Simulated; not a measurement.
# FeAgO2: which magnetic order is lowest

Aim: find out whether FeAgO2 carries moments, and which collinear order costs least.

Program: an electronic-structure code. Level of theory: PBE with U = 4.5 eV on Fe d; plane-wave spin-polarised DFT, collinear, default PAW files, self-consistent single point. Results are calculated unless marked as measured.

## 1. Set-up

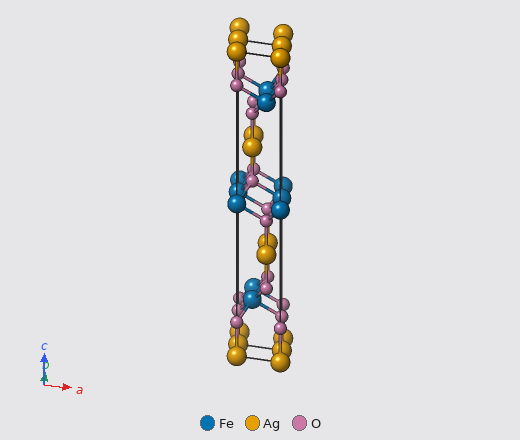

Start, viewed from a free direction; iron blue, silver orange, oxygen pink. 1×2×1 cells are drawn. This picture shows the conventional cell, with its axes. Some periodic images of atoms are drawn too.

## 2. Order 1, typed as ferro +

The first start has every moment pointing the same way.

Contents of input.yaml:

```yaml
crystal:
  lattice:
    - [1.51955, 0.8773126015, 6.1966666667]
    - [-1.51955, 0.8773126015, 6.1966666667]
    - [0.0, -1.7546252031, 6.1966666667]
  atoms:
    - { symbol: Fe, position: [0.5, 0.5, 0.5], spin: 4.0 }
    - { symbol: Ag, position: [0.0, 0.0, 0.0] }
    - { symbol: O, position: [0.1112, 0.1112, 0.1112] }
    - { symbol: O, position: [0.8888, 0.8888, 0.8888] }
magnetization:
  spin_polarized: true
kpoints:
  mp_grid: { grid: [10, 10, 10] }
hamiltonian:
  xc: pbe
  hubbard: { sites: [{ species: Fe, l: d, u_eff: 4.5 }] }
scf:
  occupations: { method: fermi_dirac, width: 0.1 }
  lower_state_search: "off"
checkpoint:
  write: ground.run
  compress: false
  write_wavefunctions: false
  write_every: 100000
```

Launch:

```
$ dft run input.yaml --threads 2 --pin off --max-ram 5120MiB --backend cpu --events-out ev --progress --plain --runs-dir out
```

Numbers of over 12 decimals in the logs are rounded to 6 here.

Log:

```text
basis.fft_grid_basis auto: the FFT boxes are laid along the combinations [[1, 0, -1], [0, 1, -1], [0, 0, 1]] of the cell's own vectors, 3.039, 3.039 and 6.440 Å long. The dense box has 24×24×45 points. Along the cell's own vectors, as sized, it would have 45×45×45, 3.52 times as many. Of the 12 symmetry operations that the crystal satisfies within crystal.symmetry.tolerance (time reversal apart; of a slab, those that [...]
Fe: projections on atomic orbitals take those of the free atom [Ne] 3s2 3p6 3d6 4s2, of charge +0.00 (hamiltonian.pseudopotentials.projection_atoms); the dataset's partial waves leave at most 1.1e-6 of an orbital's norm unspanned inside its sphere
Ag: projections on atomic orbitals take those of the free atom [Ar 3d10] 4s2 4p6 4d10 5s1, of charge +0.00 (hamiltonian.pseudopotentials.projection_atoms); the dataset's partial waves leave at most 1.2e-5 of an orbital's norm unspanned inside its sphere
O: projections on atomic orbitals take those of the free atom [He] 2s2 2p4, of charge +0.00 (hamiltonian.pseudopotentials.projection_atoms); the dataset's partial waves leave at most 1.9e-8 of an orbital's norm unspanned inside its sphere
Engine: dft, aarch64-unknown-linux-gnu
Pseudopotentials: kind: paw
Pseudopotential: Fe, paw, valence charge 16, recommended cutoff 420 eV (normal), Fe.paw
Pseudopotential: Ag, paw, valence charge 19, recommended cutoff 420 eV (normal), Ag.paw
Pseudopotential: O, paw, valence charge 6, recommended cutoff 420 eV (normal), O.paw
Functional definition: PBE
  parameter kappa = 0.804
  parameter beta = 0.066725
  exchange = pbe_x(kappa = kappa, mu = beta*pi^2/3)
  correlation = pbe_c(beta = beta)
Crystal: 4 atoms, lattice volume = 49.565 Å³
Basis set: ecut = 420 eV, 951 PW (Γ), FFT grids on a1−a3, a2−a3, a3
Bands: 31, of which v1, the nominal top of the filled ones, is band 24 counted from 1 (23 counted from 0)
Symmetry: 12 space group operations
Space group: R-3m (ITA 166), of the structure as read, at distance tolerance 3.7e-5 Å
Magnetic group: BNS 166.97 (UNI 1327), of the structure as read, at distance tolerance 3.7e-5 Å
k-points: 116 of 1000
Non-local potential: Fe, projectors of the file, l = 0: 3, l = 1: 2, l = 2: 3, l = 3: 1
Non-local potential: Ag, projectors of the file, l = 0: 3, l = 1: 2, l = 2: 2, l = 3: 1
Non-local potential: O, projectors of the file, l = 0: 2, l = 1: 2, l = 2: 1
PAW form: soft (Blöchl's): semilocal exchange-correlation on the pseudo side does not see the compensation charge
PAW one-centre angular grid: Fe, 590 points (default); XC on 64 Gauss nodes
PAW one-centre angular grid: Ag, 590 points (default); XC on 64 Gauss nodes
PAW one-centre angular grid: O, 110 points (default); XC on 64 Gauss nodes
Initial density: superposition of atomic densities (chi_scale 0.1, normalization cell, long waves kept (reshape's long-wave potential 0.59 eV rms))
Starting moments: Σ|m| = 4 μB on 1 of 4 sites
Initial wavefunctions: pseudopotential atomic-orbital guess
Functional: x = pbe(κ = 0.804, μ = 0.219515), c = pbe(β = 0.066725)
SCF iter   1: F=—  HF=-13202.431611 eV  |F-HF|=—  |Δ(HF+E_count)|=         —  Δρ=5.91e-2 (↑5.73e-2 ↓5.91e-2)  dr2=2.31e0  dr2_m=1.15e0  M=4.932 μB ∫|m|=4.932 μB  β_m=0.30  ethr=3.10e-3  ⟨swp⟩=5.2  Hψ=24904  notcnv=0
preconditioner: auto → Kerker (q_TF=auto, 2.704 Å⁻¹)  [metal: Δε(μ)=0.052 eV  Ē_g=12.313 eV  σ=0.100 eV  W_gap=0.13  n_scr=16 (ndim 8)  ℏωp=29.4 eV  f_vac=0.000  D(μ)=0.57/eV (n_scr^D=2)]
spin=Collinear: Kerker preconditioning applied to the charge; magnetization (m = ρ↑ − ρ↓) channel mixes plain (no charge-response kernel on spin).
SCF iter   2: F=—  HF=-13202.441632 eV  |F-HF|=—  |Δ(HF+E_count)|=   1.00e-2  Δρ=4.74e-2 (↑4.01e-2 ↓4.74e-2)  dr2=1.46e0  dr2_m=7.10e-1  M=4.992 μB ∫|m|=4.992 μB  β_m=0.30  ethr=3.10e-3  ⟨swp⟩=2.0  Hψ=10349  notcnv=0  defer=112
preconditioner: auto → none  [insulator: Δε(μ)=0.369 eV  Ē_g=12.361 eV  σ=0.100 eV  W_gap=0.65  n_scr=16 (ndim 8)  ℏωp=29.4 eV  f_vac=0.001  D(μ)=0.07/eV (n_scr^D=0)  ε∞_Penn≈6.6]
SCF iter   3: F=—  HF=-13202.359655 eV  |F-HF|=—  |Δ(HF+E_count)|=   8.20e-2  Δρ=3.37e-2 (↑3.37e-2 ↓2.38e-2)  dr2=6.13e-1  dr2_m=2.25e-1  M=4.914 μB ∫|m|=4.914 μB  β_m=0.30  ethr=3.10e-3  ⟨swp⟩=3.2  Hψ=13420  notcnv=0  defer=116
SCF iter   4: F=—  HF=-13202.340721 eV  |F-HF|=—  |Δ(HF+E_count)|=   1.89e-2  Δρ=2.39e-2 (↑2.07e-2 ↓2.39e-2)  dr2=8.79e-2  dr2_m=2.12e-1  M=4.998 μB ∫|m|=4.998 μB  β_m=0.30  ethr=1.30e-3  ⟨swp⟩=2.4  Hψ=11388  notcnv=0  defer=180
Mixer restart at iter 4: flushing history
spin-set hold released at iteration 4 (the charge has settled, or the pull on large starting moments outlasts its swing): the magnetisation degrees of freedom join the quasi-Newton model from the next iteration; the mixer history was flushed
SCF iter   5: F=—  HF=-13202.367668 eV  |F-HF|=—  |Δ(HF+E_count)|=   2.69e-2  Δρ=1.62e-2 (↑1.62e-2 ↓1.44e-2)  dr2=2.84e-2  dr2_m=9.64e-2  M=4.996 μB ∫|m|=4.996 μB  β_m=0.50  ethr=1.87e-4  ⟨swp⟩=2.2  Hψ=10369  notcnv=0  defer=127
SCF iter   6: F=—  HF=-13202.453274 eV  |F-HF|=—  |Δ(HF+E_count)|=   8.56e-2  Δρ=1.74e-2 (↑5.08e-3 ↓1.74e-2)  dr2=2.41e-1  dr2_m=2.86e-2  M=5.000 μB ∫|m|=5.000 μB  β_m=0.39  ethr=6.05e-5  ⟨swp⟩=2.3  Hψ=14775  notcnv=0  defer=115
SCF iter   7: F=—  HF=-13202.413849 eV  |F-HF|=—  |Δ(HF+E_count)|=   3.94e-2  Δρ=2.24e-3 (↑5.83e-4 ↓2.24e-3)  dr2=1.21e-3  dr2_m=7.28e-4  M=4.999 μB ∫|m|=5.000 μB  β_m=0.43  ethr=6.05e-5  ⟨swp⟩=2.1  Hψ=14829  notcnv=0  defer=107
SCF iter   8: F=—  HF=-13202.414464 eV  |F-HF|=—  |Δ(HF+E_count)|=   6.15e-4  Δρ=8.23e-4 (↑8.23e-4 ↓7.64e-4)  dr2=3.99e-4  dr2_m=2.23e-4  M=4.999 μB ∫|m|=5.000 μB  β_m=0.46  ethr=2.58e-6  ⟨swp⟩=2.2  Hψ=11316  notcnv=0  defer=103
SCF iter   9: F=—  HF=-13202.414692 eV  |F-HF|=—  |Δ(HF+E_count)|=   2.28e-4  Δρ=8.85e-4 (↑2.69e-4 ↓8.85e-4)  dr2=2.11e-4  dr2_m=1.38e-4  M=4.999 μB ∫|m|=5.000 μB  β_m=0.57  ethr=8.48e-7  ⟨swp⟩=2.3  Hψ=10965  notcnv=0  defer=103
SCF iter  10: F=—  HF=-13202.414740 eV  |F-HF|=—  |Δ(HF+E_count)|=   4.80e-5  Δρ=2.80e-4 (↑1.50e-4 ↓2.80e-4)  dr2=2.95e-5  dr2_m=1.57e-5  M=4.999 μB ∫|m|=5.000 μB  β_m=0.62  ethr=4.49e-7  ⟨swp⟩=2.4  Hψ=11393  notcnv=0  defer=103
SCF iter  11: F=—  HF=-13202.414736 eV  |F-HF|=—  |Δ(HF+E_count)|=   4.74e-6  Δρ=7.35e-5 (↑7.35e-5 ↓5.85e-5)  dr2=3.53e-6  dr2_m=1.08e-6  M=4.999 μB ∫|m|=5.000 μB  β_m=0.62  ethr=6.27e-8  ⟨swp⟩=2.1  Hψ=11156  notcnv=0  defer=103
SCF iter  12: F=—  HF=-13202.414735 eV  |F-HF|=—  |Δ(HF+E_count)|=   2.21e-7  Δρ=2.27e-5 (↑7.50e-6 ↓2.27e-5)  dr2=2.95e-7  dr2_m=8.02e-8  M=4.999 μB ∫|m|=5.000 μB  β_m=0.74  ethr=7.52e-9  ⟨swp⟩=2.0  Hψ=10436  notcnv=0  defer=103
SCF iter  13: F=-13202.414735 eV  HF=-13202.414735 eV  |F-HF|=6.98e-9  |Δ(HF+E_count)|=   1.28e-8  Δρ=4.01e-6 (↑1.18e-6 ↓4.01e-6)  dr2=9.86e-9  dr2_m=1.67e-9  M=4.999 μB ∫|m|=5.000 μB  ethr=2.13e-10  ⟨swp⟩=2.4  Hψ=13749  notcnv=0
SCF 1 converged in 13 iterations: F = -13202.414735 eV  dr2 = 9.86e-9
  greatest PAW one-centre occupation: 1.002 electrons in one spin orbital (limit 2), on the Fe atom at site 0 (counted from 0), in its partial waves of l = 1
SCF converged after 13 iterations
Magnetization: 4.9993 μB (25.9997 up, 21.0003 down)
Absolute magnetization: 4.9998 μB (∫|ρ↑−ρ↓|, with the PAW one-centre terms)
Spin contamination: 0.0046 ħ² per cell (⟨S²⟩ above its minimum at these occupations)
Per-site moments (μB) at R_I (Å): [(3.950506, 0.839509), (0.038859, 0.852723), (0.285645, 0.839509), (0.285645, 0.839509)]
Free energy (F): -13202.414735 eV
Harris-Foulkes:  -13202.414735 eV  (|F-HF|=6.98e-9)
Internal energy: -13202.414190 eV  (E = F + TS)
E sigma→0 (E₀):  -13202.414463 eV
Entropy (-TS):   -0.000546 eV (-0.136 meV/atom)
Fermi energy:    12.322224 eV
--- Per-component energies (eV) ---
  E_band       = -650.904355
  E_kinetic    = 1210.910533
  E_local      = -5782.061467  (includes V_loc(G=0)·N_el)
  E_nonlocal   = 403.143150
  E_hartree    = 2438.061868
  E_xc         = -445.925914
  E_vxc        = -569.099314  (∫ρ·V_xc dr)
  E_hubbard    = 1.440164  (on-site DFT+U / exact-exchange correction)
  E_vhub       = -10.159118  (the Hubbard potential's part of the band-sum identity)
  E_paw        = -5584.735327  (= ΣΔE_a)
  E_vpaw       = -779.773413  (= ΣTr[D̂ρ^β])
  E_aug_tail   = 0.005674  (compensation charges beyond the density's cutoff)
  E_ewald      = -5443.252870
  E_smearing   = -0.000546  (= −TS)
  E_closure    = 0.000000  (closes the sum)
  Σ components = -13202.414735   (vs F -13202.414735, Δ=0.00e0)
Occupation matrices written to <dir>
```

It took 11 s on 2 threads of Arm Neoverse V2, shared host; peak memory 0.57 GiB.

Reading the cycles: dr2 is the Hartree energy of the density residual (eV), the measure of convergence; HF is the Harris–Foulkes estimate of the energy, which meets the free energy F at convergence.

Site moment by atom:

| atom | site moment (μB) |
| --- | --- |
| Fe1 | 3.95 |
| Ag2 | 0.04 |
| O3 | 0.29 |
| O4 | 0.29 |

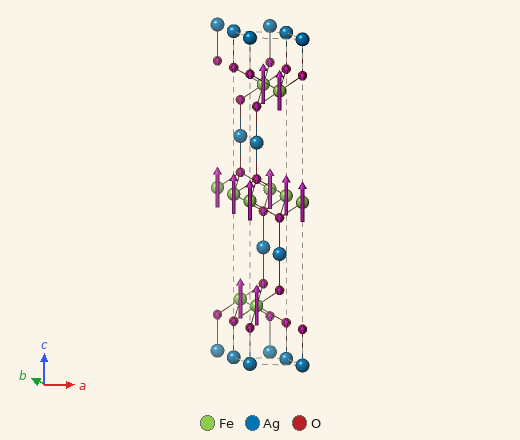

Site moment as arrows, the longest 3.95 μB. Up and down stand for the sign. Arrows give size and sign along the axis of quantisation, drawn up and down the page. Each arrow also spans its atom, so small moments look longer than they are. 1×2×1 conventional cells are drawn. Some periodic images of atoms are drawn too.

The run ends ferromagnetic, with moments up to 3.95 μB.

## 3. Run 2 (antiferro q=(0,0,1/2) +−)

Wavevectors q are in fractions of the reciprocal vectors of the first cell as typed.

Opposed moments come next; the k mesh has the same density, so that energies compare.

The cell is doubled to 8 atoms to hold this order.

input.yaml, the sections that differ from step 2:

```yaml
crystal:
  lattice:
    - [1.51955, 0.8773126015, 6.1966666667]
    - [-1.51955, 0.8773126015, 6.1966666667]
    - [0.0, -3.5092504062, 12.3933333334]
  atoms:
    - { symbol: Fe, position: [0.5, 0.5, 0.25], spin: 4.0 }
    - { symbol: Fe, position: [0.5, 0.5, 0.75], spin: -4.0 }
    - { symbol: Ag, position: [0.0, 0.0, 0.0] }
    - { symbol: Ag, position: [0.0, 0.0, 0.5] }
    - { symbol: O, position: [0.1112, 0.1112, 0.0556] }
    - { symbol: O, position: [0.1112, 0.1112, 0.5556] }
    - { symbol: O, position: [0.8888, 0.8888, 0.4444] }
    - { symbol: O, position: [0.8888, 0.8888, 0.9444] }
kpoints:
  mp_grid: { grid: [10, 10, 5] }
# magnetization, hamiltonian, scf, checkpoint: as in step 2
```

Log:

```text
[...]
Crystal: 8 atoms, lattice volume = 99.131 Å³
Basis set: ecut = 420 eV, 1917 PW (Γ), FFT grids on a1−a2, a2, −a1−a2+a3
Bands: 62, of which v1, the nominal top of the filled ones, is band 47 counted from 1 (46 counted from 0)
Symmetry: 4 space group operations
[...]
k-points: 141 of 500
[...]
Starting moments: Σ|m| = 8 μB on 2 of 8 sites
Starting magnetic order: antiferromagnet; a translation exchanges its spin sublattices: spin-degenerate at every k-point
[...]
SCF iter   1: F=—  HF=-26405.098408 eV  |F-HF|=—  |Δ(HF+E_count)|=         —  Δρ=5.28e-2 (↑5.28e-2 ↓5.28e-2)  dr2=4.61e0  dr2_m=1.70e0  M=0.000 μB ∫|m|=8.715 μB  β_m=0.30  ethr=3.10e-3  ⟨swp⟩=5.1  Hψ=28530  notcnv=0  defer=84
[...]
spin=Collinear: Resta preconditioning applied to the charge; magnetization (m = ρ↑ − ρ↓) channel mixes plain (no charge-response kernel on spin).
SCF iter   2: F=—  HF=-26404.821458 eV  |F-HF|=—  |Δ(HF+E_count)|=   2.77e-1  Δρ=3.99e-2 (↑3.99e-2 ↓3.99e-2)  dr2=2.14e0  dr2_m=1.17e0  M=0.000 μB ∫|m|=8.953 μB  β_m=0.30  ethr=3.10e-3  ⟨swp⟩=2.0  Hψ=11391  notcnv=0  defer=572
[...]
SCF iter  12: F=-26404.883072 eV  HF=-26404.883072 eV  |F-HF|=3.65e-9  |Δ(HF+E_count)|=   8.18e-8  Δρ=1.17e-6 (↑1.17e-6 ↓1.17e-6)  dr2=4.43e-9  dr2_m=2.56e-10  M=0.000 μB ∫|m|=9.003 μB  ethr=1.06e-10  ⟨swp⟩=2.0  Hψ=15933  notcnv=0
SCF 1 converged in 12 iterations: F = -26404.883072 eV  dr2 = 4.43e-9
[...]
SCF converged after 12 iterations
Magnetization: 0.0000 μB (47.0000 up, 47.0000 down)
Absolute magnetization: 9.0143 μB (∫|ρ↑−ρ↓|, with the PAW one-centre terms)
[...]
Per-site moments (μB) at R_I (Å): [(3.927239, 0.839509), (-3.927239, 0.839509), (2.0601969312411191e-16, 0.852723), (-2.0563499089199038e-16, 0.852723), (0.086226, 0.839509), (-0.086226, 0.839509), (0.086226, 0.839509), (-0.086226, 0.839509)]
Free energy (F): -26404.883072 eV
[...]
Internal energy: -26404.882573 eV  (E = F + TS)
E sigma→0 (E₀):  -26404.882822 eV
Entropy (-TS):   -0.000500 eV (-0.062 meV/atom)
Fermi energy:    12.344875 eV
[...]
Occupation matrices written to <dir>
```

Wall time 28 s (2 threads); peak memory 1.4 GiB; 55 s of CPU time.

Site moment by atom:

| atom | site moment (μB) |
| --- | --- |
| Fe1 | 3.93 |
| Fe2 | -3.93 |
| Ag3 | 0.00 |
| Ag4 | 0.00 |
| O5 | 0.09 |
| O6 | -0.09 |
| O7 | 0.09 |
| O8 | -0.09 |

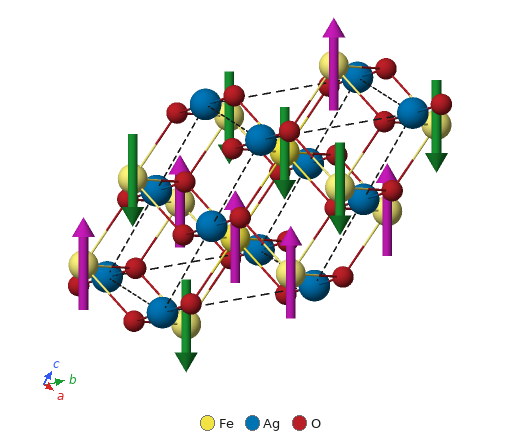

Site moment as arrows, the longest 3.93 μB. Up and down stand for the sign. Arrows give size and sign along the axis of quantisation, drawn up and down the page. The two directions have two colours. Some periodic images of atoms are drawn too.

The run ends antiferromagnetic, with moments up to 3.93 μB, 6.70 meV an atom below the first run in free energy.

(Continued in part 2 of 2.)

[Logs and program files are shortened in this print: banners, set-up blocks, solver, clock and traceback lines can be left out without a mark of their own.]

[Logs are printed without paths, hosts, clocks, repeated set-up lines and the standing remarks that a program may print on its own settings, such as how far it seeks lower states.]

[Hosts, paths, dates, database ids (printed as entryN), source tags and the programs' standing remarks are cut or masked in the printed files.]

[Where a cell is said to come from a database of computed structures, the database is the Materials Project.]
